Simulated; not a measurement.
# How much light does one layer of TiSeS absorb?

A sheet of TiSeS, a = 3.421 Å in the plane. Its cell was built from a single layer of TiS₂, with the S of the upper face replaced by Se. The program computed the response with r²SCAN, for independent particles, on a mesh of 27 × 27 × 1 k-points, with Gaussian lines of 0.17 eV full width. The curve is for a free sheet in a vacuum, with light falling on it at a right angle.

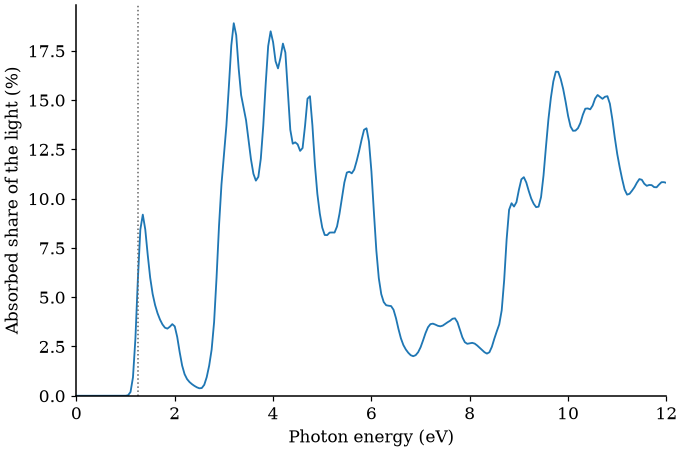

The dotted line marks the smallest vertical gap on the mesh, 1.26 eV. In the range drawn absorption is strongest at 3.2 eV, where the sheet takes up 18.9 % of the light. The first maximum lies at 1.4 eV with 9.2 %.

The attraction between electron and hole, which binds excitons especially strongly in sheets, is left out. Local fields are left out too. The smallest gap of all, 0.85 eV on the mesh, is indirect; the weak absorption that sets in there needs phonons and is missing here. r²SCAN as a rule gives too small a gap, which the missing attraction, strong in sheets, offsets in part. Whether the sheet is stable in this form isn't tested.

The run (SCF and optical response, r2SCAN, TiSeS, 3 atoms, k-mesh 15×15×1, cutoff 500 eV, dense mesh 27×27×1) took 3 min on 4 threads of Intel Xeon Platinum 8375C at 2.90GHz (Ice Lake), shared host.
